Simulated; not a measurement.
# C₅H₁₂S: one molecule under many settings

Aim: run C₅H₁₂S under a spread of inputs, and see what each costs and gives.

Computed with an electronic-structure code, Gaussian basis. Level: the settings change from run to run.

**1. The molecule**

An earlier PBE0-D4 in a triple-zeta def2 set relaxation fixed the geometry.

18 atoms, charge 0, spin multiplicity 1.

Atoms are counted from 1 here; the program's logs count them from 0.

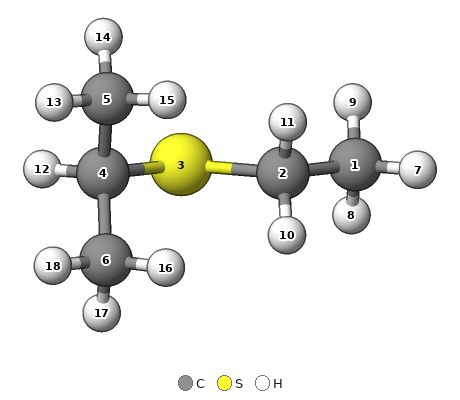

The structure; carbon grey, sulfur yellow, hydrogen white; atoms are numbered from 1 in the order of the file.

**2. wB97M-V/6-31G***

in.yaml

```yaml
crystal:
  periodic: [false, false, false]
  atoms:
    - {symbol: C, position_ang: [1.060728, -0.146841, 2.672635]}
    - {symbol: C, position_ang: [0.560256, 0.237242, 1.292771]}
    - {symbol: S, position_ang: [-0.107333, -1.234602, 0.485251]}
    - {symbol: C, position_ang: [-0.618629, -0.610357, -1.145338]}
    - {symbol: C, position_ang: [0.553095, -0.136250, -1.987871]}
    - {symbol: C, position_ang: [-1.722628, 0.429403, -1.058846]}
    - {symbol: H, position_ang: [1.466699, 0.728218, 3.185326]}
    - {symbol: H, position_ang: [0.253269, -0.554658, 3.284521]}
    - {symbol: H, position_ang: [1.848609, -0.900348, 2.609335]}
    - {symbol: H, position_ang: [-0.218551, 0.999087, 1.372546]}
    - {symbol: H, position_ang: [1.378372, 0.645703, 0.695134]}
    - {symbol: H, position_ang: [-1.029923, -1.518036, -1.600463]}
    - {symbol: H, position_ang: [0.216613, 0.112713, -2.998908]}
    - {symbol: H, position_ang: [1.324654, -0.903982, -2.058293]}
    - {symbol: H, position_ang: [1.005152, 0.764521, -1.565392]}
    - {symbol: H, position_ang: [-1.359468, 1.354275, -0.603960]}
    - {symbol: H, position_ang: [-2.562927, 0.064980, -0.466462]}
    - {symbol: H, position_ang: [-2.085689, 0.680431, -2.060084]}
basis:
  gaussian: {orbitals: "6-31G*"}
hamiltonian: {xc: {name: wB97M-V}}
```

Run with:

```
$ dft run in.yaml --threads 2 --pin off --events-out ev --progress --plain --max-ram 32768MiB --backend cpu
```

Standard output, shortened:

```text
Functional definition: wB97M-V
  name "wB97M-V"
  cite "Mardirossian & Head-Gordon, J. Chem. Phys. 144, 214110 (2016) doi:10.1063/1.4952647"
  cite "Becke, J. Chem. Phys. 107, 8554 (1997) doi:10.1063/1.475007"
  cite "Vydrov & Van Voorhis, J. Chem. Phys. 133, 244103 (2010) doi:10.1063/1.3521275"
  # Of w^i u^j: cxij and so on, Table III.
[...]
  gx(w, u) = 1 - cx + cx01*u + cx10*w
  gss(w, u) = css00 + css04*u^4 + css10*w + css20*w^2 + css43*w^4*u^3
  gos(w, u) = cos00 + cos10*w + (cos20 + cos21*u)*w^2 + (cos60 + cos61*u)*w^6
[...]
      + integral(e_c_pw_mod_opposite_spin*gos(b97_w_opposite, b97_u_opposite)) + vv10(b, c)
1273 factors; integrals over basis functions are off by at most 7.8e-4 eV
350 factors; integrals over basis functions are off by at most 4.0e-6 eV
[...]
mean field -16212.05890902 eV, -595.7821759784 hartree, gradient 1.7e-5 eV, S^2 0.000000; 0 other end points of the search recorded, 0 dependent functions left out
reference -16212.05894707 eV, -595.7821773767 hartree; 29, 29 occupied and 89, 89 virtual orbitals, 1273 factors
Total energy: -16212.05894707 eV, -595.7821773767 hartree
```

Run time: 9 s. Hardware: 2 threads of AMD EPYC 7R13, shared host; peak memory 0.42 GiB.

**3. revPBE0/cc-pVTZ**

Options: multiplicity 3, restricted open-shell orbitals, atoms shaken by 0.03 Å, density fitting with cc-pVTZ-jkfit.

in.yaml

```yaml
crystal:
  periodic: [false, false, false]
  atoms:
    - {symbol: C, position_ang: [1.049440, -0.187464, 2.654488]}
    - {symbol: C, position_ang: [0.599997, 0.196335, 1.262924]}
    - {symbol: S, position_ang: [-0.083499, -1.269673, 0.539752]}
    - {symbol: C, position_ang: [-0.649875, -0.621131, -1.138507]}
    - {symbol: C, position_ang: [0.523015, -0.139966, -1.950413]}
    - {symbol: C, position_ang: [-1.740492, 0.449278, -1.102259]}
    - {symbol: H, position_ang: [1.452726, 0.741355, 3.190778]}
    - {symbol: H, position_ang: [0.241865, -0.565566, 3.263669]}
    - {symbol: H, position_ang: [1.844147, -0.977180, 2.585058]}
    - {symbol: H, position_ang: [-0.195117, 0.997300, 1.387195]}
    - {symbol: H, position_ang: [1.345925, 0.608970, 0.658471]}
    - {symbol: H, position_ang: [-1.044716, -1.533332, -1.594484]}
    - {symbol: H, position_ang: [0.234703, 0.152416, -3.003147]}
    - {symbol: H, position_ang: [1.413754, -0.845067, -2.054323]}
    - {symbol: H, position_ang: [0.978295, 0.773810, -1.544371]}
    - {symbol: H, position_ang: [-1.302367, 1.315451, -0.600823]}
    - {symbol: H, position_ang: [-2.567244, 0.051018, -0.448554]}
    - {symbol: H, position_ang: [-2.073285, 0.668236, -2.084577]}
basis:
  gaussian: {orbitals: cc-pVTZ, fitting: {mean_field: cc-pVTZ-jkfit}}
magnetization: {spin_polarized: false, initial_magnetization: 2}
hamiltonian: {xc: {name: revPBE0}}
```

Run with:

```
$ dft run in.yaml --threads 2 --pin off --events-out ev --progress --plain --max-ram 32768MiB --backend cuda --devices 0, --max-vram 18GiB
```

Standard output, shortened:

```text
Functional definition: revPBE0
  name "revPBE0"
  cite "Zhang & Yang, Phys. Rev. Lett. 80, 890 (1998) doi:10.1103/PhysRevLett.80.890"
  cite "Adamo & Barone, J. Chem. Phys. 110, 6158 (1999) doi:10.1063/1.478522"
  cite "Perdew, Burke & Ernzerhof, Phys. Rev. Lett. 77, 3865 (1996) doi:10.1103/PhysRevLett.77.3865"
[...]
876 factors; integrals over basis functions are off by at most 6.9e-1 eV
[...]
mean field -16209.69207836 eV, -595.6951965557 hartree, gradient 5.9e-5 eV, S^2 2.000000; 3 other end points of the search recorded, 0 dependent functions left out
reference -16209.69213049 eV, -595.6951984714 hartree; 30, 28 occupied and 322, 324 virtual orbitals, 876 factors
Total energy: -16209.69213049 eV, -595.6951984714 hartree
```

Wall time 11 s (1 × H100 (card shared with other runs) with 2 threads of AMD EPYC 7R13, shared host); peak host memory 0.83 GiB.

**4. PBE0-DH/def2-mTZVPP**

Options: atoms shaken by 0.15 Å.

in.yaml

```yaml
crystal:
  periodic: [false, false, false]
  atoms:
    - {symbol: C, position_ang: [1.001748, -0.167205, 2.879565]}
    - {symbol: C, position_ang: [0.784504, 0.132938, 1.106731]}
    - {symbol: S, position_ang: [0.027304, -1.279185, 0.663064]}
    - {symbol: C, position_ang: [-0.469698, -0.531655, -1.048202]}
    - {symbol: C, position_ang: [0.424285, -0.225543, -2.159588]}
    - {symbol: C, position_ang: [-1.677199, 0.290829, -1.055144]}
    - {symbol: H, position_ang: [1.381658, 0.755714, 3.183740]}
    - {symbol: H, position_ang: [0.401747, -0.546294, 3.387270]}
    - {symbol: H, position_ang: [1.724513, -1.049498, 2.577476]}
    - {symbol: H, position_ang: [-0.128417, 1.131892, 1.202410]}
    - {symbol: H, position_ang: [1.618228, 0.622315, 0.760347]}
    - {symbol: H, position_ang: [-1.171050, -1.388261, -1.695713]}
    - {symbol: H, position_ang: [0.164022, 0.064548, -3.284236]}
    - {symbol: H, position_ang: [1.226116, -0.742693, -2.001699]}
    - {symbol: H, position_ang: [0.902838, 0.646917, -1.557923]}
    - {symbol: H, position_ang: [-1.421240, 1.140910, -0.669567]}
    - {symbol: H, position_ang: [-2.468086, 0.180538, -0.432028]}
    - {symbol: H, position_ang: [-2.050536, 0.607723, -2.158247]}
basis:
  gaussian: {orbitals: def2-mTZVPP}
hamiltonian: {xc: {name: PBE0-DH}}
output: {forces: true}
```

Run with:

```
$ dft run in.yaml --threads 2 --pin off --events-out ev --progress --plain --max-ram 32768MiB --backend cpu
```

Standard output, shortened:

```text
Functional definition: PBE0-DH
  name "PBE0-DH"
  cite "Brémond & Adamo, J. Chem. Phys. 135, 024106 (2011) doi:10.1063/1.3604569"
  cite "Perdew, Burke & Ernzerhof, Phys. Rev. Lett. 77, 3865 (1996) doi:10.1103/PhysRevLett.77.3865"
[...]
1693 factors; integrals over basis functions are off by at most 1.2e-3 eV
[...]
mean field -16195.15726083 eV, -595.1610518636 hartree, gradient 5.6e-6 eV, S^2 0.000000; 0 other end points of the search recorded, 0 dependent functions left out
10 core orbitals not correlated: weight in the atoms' cores, before any rotation towards them, 1.000 or more for the frozen orbitals, at most 0.000 for the correlated occupied ones
reference -16195.15728145 eV, -595.1610526212 hartree; 19, 19 occupied and 153, 153 virtual orbitals, 1693 factors
second order -31.52833735 eV of doubles, -0.00000000 eV of singles
[...]
Atom 8 at     1.724513    -1.049498     2.577476 Å, force    -0.395343     2.110241     1.794547 eV/Å
Atom 9 at    -0.128417     1.131892     1.202410 Å, force     2.784382    -2.897220    -0.643885 eV/Å
Atom 10 at     1.618228     0.622315     0.760347 Å, force     2.274889     0.204644    -1.073018 eV/Å
Atom 11 at    -1.171050    -1.388261    -1.695713 Å, force     2.303634     0.274509     2.481565 eV/Å
Atom 12 at     0.164022     0.064548    -3.284236 Å, force     0.085790    -0.903686     3.069658 eV/Å
Atom 13 at     1.226116    -0.742693    -2.001699 Å, force     4.745971    -4.290405    -0.548782 eV/Å
Atom 14 at     0.902838     0.646917    -1.557923 Å, force    -0.275216     0.424555    -2.256149 eV/Å
Atom 15 at    -1.421240     1.140910    -0.669567 Å, force     1.864036     6.206198     1.862561 eV/Å
Atom 16 at    -2.468086     0.180538    -0.432028 Å, force    -2.688039    -2.162211     1.587741 eV/Å
Atom 17 at    -2.050536     0.607723    -2.158247 Å, force     0.866412    -1.220807     2.572416 eV/Å
Dipole moment:     0.055140     0.268242    -0.044145 e Å
```

It took 17 s on 2 threads of AMD EPYC 7R13, shared host; peak memory 0.66 GiB.

Largest force 18.053 eV/Å, dipole 1.33 D.

**5. PBE0/ANO-RCC-VTZP**

Set apart from the defaults: density fitting with cc-pVTZ-jkfit.

in.yaml

```yaml
crystal:
  periodic: [false, false, false]
  atoms:
    - {symbol: C, position_ang: [1.060728, -0.146841, 2.672635]}
    - {symbol: C, position_ang: [0.560256, 0.237242, 1.292771]}
    - {symbol: S, position_ang: [-0.107333, -1.234602, 0.485251]}
    - {symbol: C, position_ang: [-0.618629, -0.610357, -1.145338]}
    - {symbol: C, position_ang: [0.553095, -0.136250, -1.987871]}
    - {symbol: C, position_ang: [-1.722628, 0.429403, -1.058846]}
    - {symbol: H, position_ang: [1.466699, 0.728218, 3.185326]}
    - {symbol: H, position_ang: [0.253269, -0.554658, 3.284521]}
    - {symbol: H, position_ang: [1.848609, -0.900348, 2.609335]}
    - {symbol: H, position_ang: [-0.218551, 0.999087, 1.372546]}
    - {symbol: H, position_ang: [1.378372, 0.645703, 0.695134]}
    - {symbol: H, position_ang: [-1.029923, -1.518036, -1.600463]}
    - {symbol: H, position_ang: [0.216613, 0.112713, -2.998908]}
    - {symbol: H, position_ang: [1.324654, -0.903982, -2.058293]}
    - {symbol: H, position_ang: [1.005152, 0.764521, -1.565392]}
    - {symbol: H, position_ang: [-1.359468, 1.354275, -0.603960]}
    - {symbol: H, position_ang: [-2.562927, 0.064980, -0.466462]}
    - {symbol: H, position_ang: [-2.085689, 0.680431, -2.060084]}
basis:
  gaussian: {orbitals: ANO-RCC-VTZP, fitting: {mean_field: cc-pVTZ-jkfit}}
hamiltonian: {xc: {name: PBE0}}
```

Run with:

```
$ dft run in.yaml --threads 2 --pin off --events-out ev --progress --plain --max-ram 32768MiB --backend cuda --devices 0, --max-vram 18GiB
```

Standard output:

```text
Functional definition: PBE0
  name "PBE0"
  cite "Adamo & Barone, J. Chem. Phys. 110, 6158 (1999) doi:10.1063/1.478522"
  cite "Perdew, Burke & Ernzerhof, Phys. Rev. Lett. 77, 3865 (1996) doi:10.1103/PhysRevLett.77.3865"
  parent pbe
  parameter a = 0.25
  parameter kappa = 0.804
  parameter beta = 0.06672455060314922
  exchange = (1 - a)*pbe_x(kappa = kappa, mu = beta*pi^2/3) + a*exact_x
  correlation = pbe_c(beta = beta)
876 factors; integrals over basis functions are off by at most 3.9e-1 eV
mean field evaluation 1: about -16226.8028 eV, gradient 7.7e1 eV
mean field evaluation 2: about -16219.1489 eV, gradient 9.2e1 eV
mean field evaluation 4: about -16240.6129 eV, gradient 4.4e0 eV
mean field evaluation 8: about -16240.6567 eV, gradient 8.3e-2 eV
mean field -16240.65666810 eV, -596.8331242400 hartree, gradient 6.6e-5 eV, S^2 0.000000; 0 other end points of the search recorded, 0 dependent functions left out
reference -16240.65672405 eV, -596.8331262963 hartree; 29, 29 occupied and 323, 323 virtual orbitals, 876 factors
Total energy: -16240.65672405 eV, -596.8331262963 hartree
Relativity: scalar
```

It took 8 s on 1 × H100 (card shared with other runs) with 2 threads of AMD EPYC 7R13, shared host; peak host memory 0.92 GiB.

**6. wB97/cc-pVTZ-DK**

This run has charge +1, multiplicity 2, restricted open-shell orbitals, atoms shaken by 0.15 Å, density fitting with cc-pVTZ-jkfit, a point charge of 1.00 e beside it, high accuracy.

in.yaml

```yaml
crystal:
  periodic: [false, false, false]
  atoms:
    - {symbol: C, position_ang: [1.004894, -0.096244, 2.628703]}
    - {symbol: C, position_ang: [0.692466, 0.061093, 1.628771]}
    - {symbol: S, position_ang: [-0.203575, -1.174675, 0.313315]}
    - {symbol: C, position_ang: [-0.422186, -0.708871, -1.199911]}
    - {symbol: C, position_ang: [0.661779, -0.274706, -1.997581]}
    - {symbol: C, position_ang: [-1.695518, 0.264966, -0.931924]}
    - {symbol: H, position_ang: [1.200437, 0.529730, 3.361095]}
    - {symbol: H, position_ang: [0.399487, -0.915793, 3.187287]}
    - {symbol: H, position_ang: [1.643967, -0.919952, 2.569914]}
    - {symbol: H, position_ang: [-0.232092, 1.302278, 1.555913]}
    - {symbol: H, position_ang: [1.496528, 0.608231, 0.713859]}
    - {symbol: H, position_ang: [-1.178424, -1.334205, -1.438217]}
    - {symbol: H, position_ang: [0.151306, 0.179250, -2.653874]}
    - {symbol: H, position_ang: [1.370605, -0.845247, -2.043340]}
    - {symbol: H, position_ang: [1.093104, 0.701258, -1.645228]}
    - {symbol: H, position_ang: [-1.418295, 1.358661, -0.776047]}
    - {symbol: H, position_ang: [-2.518692, 0.215097, -0.475079]}
    - {symbol: H, position_ang: [-2.181629, 0.761914, -2.029625]}
basis:
  gaussian: {orbitals: cc-pVTZ-DK, fitting: {mean_field: cc-pVTZ-jkfit}, point_charges: [{charge: 1.00, position_ang: [5.138, 0.524, -0.427]}]}
total_charge: 1
magnetization: {spin_polarized: false, initial_magnetization: 1}
hamiltonian: {xc: {name: wB97}}
accuracy: high
output: {forces: true}
```

Launched as before.

Standard output, shortened:

```text
Functional definition: wB97
  name "wB97"
  cite "Chai & Head-Gordon, J. Chem. Phys. 128, 084106 (2008) doi:10.1063/1.2834918"
  cite "Becke, J. Chem. Phys. 107, 8554 (1997) doi:10.1063/1.475007"
[...]
  # The coefficients of nought are those of the uniform gas.
[...]
      + integral(e_c_pw_opposite_spin*poly(b97_u_opposite, 1, cos1, cos2, cos3, cos4))
876 factors; integrals over basis functions are off by at most 7.3e-1 eV
876 factors; integrals over basis functions are off by at most 1.8e-6 eV
[...]
mean field -16222.62978787 eV, -596.1706486108 hartree, gradient 3.3e-8 eV, S^2 0.750000; 2 other end points of the search recorded, 0 dependent functions left out
[...]
reference -16222.62978664 eV, -596.1706485655 hartree; 29, 28 occupied and 323, 324 virtual orbitals, 876 factors
Total energy: -16222.62978664 eV, -596.1706485655 hartree
Relativity: scalar
[...]
Atom 8 at     1.643967    -0.919952     2.569914 Å, force     3.309776    -1.097667     0.655009 eV/Å
Atom 9 at    -0.232092     1.302278     1.555913 Å, force     1.815980    -3.495573    -0.332767 eV/Å
Atom 10 at     1.496528     0.608231     0.713859 Å, force    -1.808250    -1.489386     2.551139 eV/Å
Atom 11 at    -1.178424    -1.334205    -1.438217 Å, force    -1.161181    -3.905896    -2.438415 eV/Å
Atom 12 at     0.151306     0.179250    -2.653874 Å, force    -2.678113     2.248312    -7.351283 eV/Å
Atom 13 at     1.370605    -0.845247    -2.043340 Å, force     7.442628    -6.789101    -1.948507 eV/Å
Atom 14 at     1.093104     0.701258    -1.645228 Å, force    -0.238734    -0.770275     0.837538 eV/Å
Atom 15 at    -1.418295     1.358661    -0.776047 Å, force     0.717094    -1.352217     1.007582 eV/Å
Atom 16 at    -2.518692     0.215097    -0.475079 Å, force    -6.241641    -2.363611     4.529532 eV/Å
Atom 17 at    -2.181629     0.761914    -2.029625 Å, force     1.472464    -2.634479     2.211335 eV/Å
Dipole moment:    -0.256474     0.031090     0.245434 e Å
```

Run time: 28 s. Hardware: 1 × H100 (card shared with other runs) with 2 threads of AMD EPYC 7R13, shared host; peak host memory 1.6 GiB.

Largest force 50.372 eV/Å.

**7. HSE06/cc-pVDZ**

Set apart from the defaults: coordinates scaled by 0.96.

in.yaml

```yaml
crystal:
  periodic: [false, false, false]
  atoms:
    - {symbol: C, position_ang: [1.018299, -0.140967, 2.565729]}
    - {symbol: C, position_ang: [0.537846, 0.227752, 1.241060]}
    - {symbol: S, position_ang: [-0.103040, -1.185218, 0.465841]}
    - {symbol: C, position_ang: [-0.593884, -0.585943, -1.099524]}
    - {symbol: C, position_ang: [0.530972, -0.130800, -1.908356]}
    - {symbol: C, position_ang: [-1.653723, 0.412226, -1.016492]}
    - {symbol: H, position_ang: [1.408031, 0.699089, 3.057913]}
    - {symbol: H, position_ang: [0.243138, -0.532471, 3.153140]}
    - {symbol: H, position_ang: [1.774665, -0.864334, 2.504962]}
    - {symbol: H, position_ang: [-0.209809, 0.959123, 1.317644]}
    - {symbol: H, position_ang: [1.323237, 0.619875, 0.667328]}
    - {symbol: H, position_ang: [-0.988726, -1.457314, -1.536445]}
    - {symbol: H, position_ang: [0.207948, 0.108205, -2.878952]}
    - {symbol: H, position_ang: [1.271668, -0.867823, -1.975961]}
    - {symbol: H, position_ang: [0.964946, 0.733940, -1.502776]}
    - {symbol: H, position_ang: [-1.305090, 1.300104, -0.579802]}
    - {symbol: H, position_ang: [-2.460410, 0.062381, -0.447803]}
    - {symbol: H, position_ang: [-2.002261, 0.653214, -1.977681]}
basis:
  gaussian: {orbitals: cc-pVDZ}
hamiltonian: {xc: {name: HSE06}}
output: {forces: true}
```

Run with:

```
$ dft run in.yaml --threads 2 --pin off --events-out ev --progress --plain --max-ram 32768MiB --backend cpu
```

Standard output, shortened:

```text
Functional definition: HSE06
  name "HSE06"
  cite "Heyd, Scuseria & Ernzerhof, J. Chem. Phys. 118, 8207 (2003) doi:10.1063/1.1564060"
  cite "Krukau, Vydrov, Izmaylov & Scuseria, J. Chem. Phys. 125, 224106 (2006) doi:10.1063/1.2404663"
  cite "Heyd & Scuseria, J. Chem. Phys. 120, 7274 (2004) doi:10.1063/1.1668634"
  cite "Ernzerhof & Perdew, J. Chem. Phys. 109, 3313 (1998) doi:10.1063/1.476928"
  cite "Perdew, Burke & Ernzerhof, Phys. Rev. Lett. 77, 3865 (1996) doi:10.1103/PhysRevLett.77.3865"
  parent pbe
[...]
  # The whole range is PBE's own exchange, as in plane waves. The composition of these papers is wPBEh.
[...]
1361 factors; integrals over basis functions are off by at most 8.5e-4 eV
126 factors; integrals over basis functions are off by at most 2.6e-7 eV
[...]
Atom 8 at     1.774665    -0.864334     2.504962 Å, force     1.503528    -1.437739    -0.050963 eV/Å
Atom 9 at    -0.209809     0.959123     1.317644 Å, force    -1.438160     1.526517     0.138648 eV/Å
Atom 10 at     1.323237     0.619875     0.667328 Å, force     1.547807     0.865576    -1.127964 eV/Å
Atom 11 at    -0.988726    -1.457314    -1.536445 Å, force    -0.778838    -1.681246    -0.882732 eV/Å
Atom 12 at     0.207948     0.108205    -2.878952 Å, force    -0.549864     0.495215    -1.907661 eV/Å
Atom 13 at     1.271668    -0.867823    -1.975961 Å, force     1.516230    -1.417644    -0.188118 eV/Å
Atom 14 at     0.964946     0.733940    -1.502776 Å, force     0.898944     1.711702     0.734047 eV/Å
Atom 15 at    -1.305090     1.300104    -0.579802 Å, force     0.618789     1.784766     0.840334 eV/Å
Atom 16 at    -2.460410     0.062381    -0.447803 Å, force    -1.647421    -0.626778     1.112319 eV/Å
Atom 17 at    -2.002261     0.653214    -1.977681 Å, force    -0.727843     0.531095    -1.836617 eV/Å
Dipole moment:     0.017065     0.302881    -0.132301 e Å
```

Run time: 5.5 s. Hardware: 2 threads of AMD EPYC 7R13, shared host; peak memory 0.39 GiB.

Largest force 2.728 eV/Å, dipole 1.59 D.

(Continued in part 2 of 2.)
